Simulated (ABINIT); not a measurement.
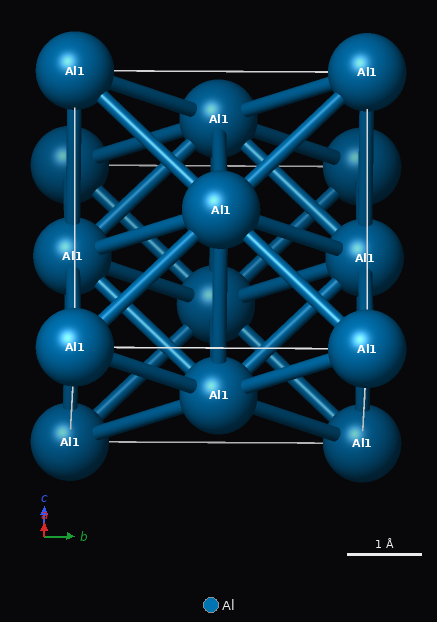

Figure 1. The structure (ball-and-stick view of the cell 4 times as large as that of the calculation, set on its symmetry axes, seen at an oblique angle; atoms are numbered from 1 in the order of the input). An atom can appear more than once, as a periodic image. Near neighbours in the periodic cell (some may lie outside the picture): Al has 12 Al at 2.82 Å.

## Run report: Al, optical-spectrum calculation (part 1 of 2)

- system: Al (1 atom in the cell)
- method: Kohn-Sham DFT of a periodic cell, LDA, PseudoDojo NC SR LDA v0.4.1 standard, no spin polarisation (ABINIT 10.8.3)

The structure derives from an entry of the Crystallography Open Database.

### Log
```
.Version 10.8.3 of ABINIT
 DATASET    1 : space group Fm -3 m (#225); Bravais cF (face-center cubic)
================================================================================
 Values of the parameters that define the memory need for DATASET  1.
     intxc =       0    ionmov =       0      iscf =       7    lmnmax =       6
     lnmax =       6     mgfft =      24  mpssoang =       3    mqgrid =    3001
     natom =       1  nloc_mem =       1    nspden =       1   nspinor =       1
    nsppol =       1      nsym =      48    n1xccc =    2501    ntypat =       1
    occopt =       7   xclevel =       1
       mpw =         535          nfft =       13824          nkpt =         182
================================================================================
================================================================================

 DATASET    2 : space group Fm -3 m (#225); Bravais cF (face-center cubic)
================================================================================
 Values of the parameters that define the memory need for DATASET  2.
     intxc =       0    ionmov =       0      iscf =      -3    lmnmax =       6
     lnmax =       6     mgfft =      24  mpssoang =       3    mqgrid =    3001
     natom =       1  nloc_mem =       1    nspden =       1   nspinor =       1
    nsppol =       1      nsym =      48    n1xccc =    2501    ntypat =       1
    occopt =       7   xclevel =       1
       mpw =         535          nfft =       13824          nkpt =         182
================================================================================
================================================================================

 DATASET    3 : space group Fm -3 m (#225); Bravais cF (face-center cubic)
================================================================================
 Values of the parameters that define the memory need for DATASET  3.
     intxc =       0    ionmov =       0      iscf =       7    lmnmax =       6
     lnmax =       6     mgfft =      24  mpssoang =       3    mqgrid =    3001
     natom =       1  nloc_mem =       1    nspden =       1   nspinor =       1
    nsppol =       1      nsym =      48    n1xccc =    2501    ntypat =       1
    occopt =       7   xclevel =       1
       mpw =         535          nfft =       13824          nkpt =         182
================================================================================
================================================================================

--------------------------------------------------------------------------------
------------- Echo of variables that govern the present computation ------------
--------------------------------------------------------------------------------
 -outvars: echo values of preprocessed input variables --------
            acell      1.8897261259E+00  1.8897261259E+00  1.8897261259E+00 Bohr
              amu      2.69815390E+01
          chkprim           0
      chksymtnons           0
             ecut      2.20000000E+01 Hartree
           ecutsm      5.00000000E-01 Hartree
           getden1          0
           getden2          1
           getden3          0
           getwfk1          0
           getwfk2          0
           getwfk3          2
             iscf1          7
             iscf2         -3
             iscf3          7
              ixc           7
           jdtset        1    2    3
                       outvar_i_n : Printing only first  50 k-points.
         kptrlatt       12  -12   12    -12   12   12    -12  -12   12
          kptrlen      9.02958400E+01
            natom           1
            nband1          6
            nband2         18
            nband3         14
           nbdbuf1          0
           nbdbuf2          4
           nbdbuf3          0
           ndtset           3
            ngfft          24      24      24
             nkpt         182
            nstep1         80
            nstep2        120
            nstep3         80
             nsym          48
           ntypat           1
                       prtocc : prtvol=0, do not print more k-points.
                       prtocc : prtvol=0, do not print more k-points.
                       prtocc : prtvol=0, do not print more k-points.
           occopt           7
        optdriver1          0
        optdriver2          0
        optdriver3          8
           prtden1          1
           prtden2          0
           prtden3          1
        prtebands           0
           prteig           0
           prtevk1          0
           prtevk2          0
           prtevk3          1
            prtwf1          0
            prtwf2          1
            prtwf3          1
            rprim      0.0000000000E+00  1.9909375300E+00  1.9909375300E+00
                       1.9909375300E+00  0.0000000000E+00  1.9909375300E+00
                       1.9909375300E+00  1.9909375300E+00  0.0000000000E+00
           shiftk      5.00000000E-01  5.00000000E-01  5.00000000E-01
          spgroup         225
           tolsym      1.00000000E-06
           tolvrs1     1.00000000E-12
           tolvrs2     0.00000000E+00
           tolvrs3     0.00000000E+00
           tolwfr1     0.00000000E+00
           tolwfr2     1.00000000E-12
           tolwfr3     0.00000000E+00
           tsmear      7.34986444E-03 Hartree
            typat      1
         wfk_task1          0
         wfk_task2          0
         wfk_task3          7
                       outvars : Printing only first  50 k-points.
            znucl       13.00000

================================================================================

 chkinp: Checking input parameters for consistency, jdtset=   1.

 chkinp: Checking input parameters for consistency, jdtset=   2.

 chkinp: Checking input parameters for consistency, jdtset=   3.

================================================================================
== DATASET  1 ==================================================================

--- !DatasetInfo
iteration_state: {dtset: 1, }
dimensions: {natom: 1, nkpt: 182, mband: 6, nsppol: 1, nspinor: 1, nspden: 1, mpw: 535, }
cutoff_energies: {ecut:  22.0, pawecutdg:  -1.0, }
electrons: {nelect:   3.00000000E+00, charge:   0.00000000E+00, occopt:   7.00000000E+00, tsmear:   7.34986444E-03, }
meta: {optdriver: 0, ionmov: 0, optcell: 0, iscf: 7, paral_kgb: 0, }
...

 Exchange-correlation functional for the present dataset will be:
  LDA: Perdew-Wang 92 LSD fit to Ceperley-Alder data - ixc=7
  J.P.Perdew and Y.Wang, PRB 45, 13244 (1992)

 Real(R)+Recip(G) space primitive vectors, cartesian coordinates (Bohr,Bohr^-1):
 R(1)=  0.0000000  3.7623267  3.7623267  G(1)= -0.1328965  0.1328965  0.1328965
 R(2)=  3.7623267  0.0000000  3.7623267  G(2)=  0.1328965 -0.1328965  0.1328965
 R(3)=  3.7623267  3.7623267  0.0000000  G(3)=  0.1328965  0.1328965 -0.1328965
 Unit cell volume ucvol=  1.0651223E+02 bohr^3
 Angles (23,13,12)=  6.00000000E+01  6.00000000E+01  6.00000000E+01 degrees

 getcut: wavevector=  0.0000  0.0000  0.0000  ngfft=  24  24  24
         ecut(hartree)=     22.000   => boxcut(ratio)=   2.13631

--- Pseudopotential description ------------------------------------------------
- pspini: atom type   1  psp file is ./Al.upf
  13.00000   3.00000  180309                  znucl, zion, pspdat
12 -1012 2 -1 1854                            pspcod,pspxc,lmax,lloc,mmax
     nproj     2     2     2

   1.72317429E+00                                ecore*ucvol(ha*bohr**3)
--------------------------------------------------------------------------------

================================================================================

--- !BeginCycle
iteration_state: {dtset: 1, }
solver: {iscf: 7, nstep: 80, nline: 4, wfoptalg: 0, }
tolerances: {tolvrs: 1.00E-12, }
...

     iter   Etot(hartree)      deltaE(h)  residm     vres2
 ETOT  1  -2.3614313860253    -2.361E+00 6.895E-02 9.462E-01
 ETOT  2  -2.3632639444457    -1.833E-03 4.280E-03 4.317E-02
 ETOT  3  -2.3632686301274    -4.686E-06 1.233E-03 1.107E-04
 ETOT  4  -2.3632686460956    -1.597E-08 4.012E-03 2.679E-07
 ETOT  5  -2.3632686461430    -4.738E-11 3.364E-04 3.495E-09
 ETOT  6  -2.3632686461436    -5.702E-13 7.299E-04 6.945E-12
 ETOT  7  -2.3632686461436    -1.732E-14 5.676E-04 4.651E-14

 At SCF step    7       vres2   =  4.65E-14 < tolvrs=  1.00E-12 =>converged.

 Cartesian components of stress tensor (hartree/bohr^3)
  sigma(1 1)=  6.06343681E-06  sigma(3 2)=  0.00000000E+00
  sigma(2 2)=  6.06343681E-06  sigma(3 1)=  0.00000000E+00
  sigma(3 3)=  6.06343681E-06  sigma(2 1)=  0.00000000E+00

--- !ResultsGS
iteration_state: {dtset: 1, }
comment   : Summary of ground state results
lattice_vectors:
- [  0.0000000,   3.7623267,   3.7623267, ]
- [  3.7623267,   0.0000000,   3.7623267, ]
- [  3.7623267,   3.7623267,   0.0000000, ]
lattice_lengths: [   5.32073,    5.32073,    5.32073, ]
lattice_angles: [ 60.000,  60.000,  60.000, ] # degrees, (23, 13, 12)
lattice_volume:   1.0651223E+02
convergence: {deltae: -1.732E-14, res2:  4.651E-14, residm:  5.676E-04, diffor: null, }
etotal    :  -2.36326865E+00
entropy   :   0.00000000E+00
fermie    :   2.96728385E-01
cartesian_stress_tensor: # hartree/bohr^3
- [  6.06343681E-06,   0.00000000E+00,   0.00000000E+00, ]
- [  0.00000000E+00,   6.06343681E-06,   0.00000000E+00, ]
- [  0.00000000E+00,   0.00000000E+00,   6.06343681E-06, ]
pressure_GPa:  -1.7839E-01
xred      :
- [  0.0000E+00,   0.0000E+00,   0.0000E+00, Al]
cartesian_forces: # hartree/bohr
- [ -0.00000000E+00,  -0.00000000E+00,  -0.00000000E+00, ]
force_length_stats: {min:   0.00000000E+00, max:   0.00000000E+00, mean:   0.00000000E+00, }
...

 Integrated electronic density in atomic spheres:
 ------------------------------------------------
 Atom  Sphere_radius  Integrated_density
    1        2.00000          0.91916640
================================================================================

 ----iterations are completed or convergence reached----

 Mean square residual over all n,k,spin=   11.596E-07; max=  56.763E-05
 reduced coordinates (array xred) for    1 atoms
       0.000000000000      0.000000000000      0.000000000000
 rms dE/dt=  0.0000E+00; max dE/dt=  0.0000E+00; dE/dt below (all hartree)
    1       0.000000000000      0.000000000000      0.000000000000
```
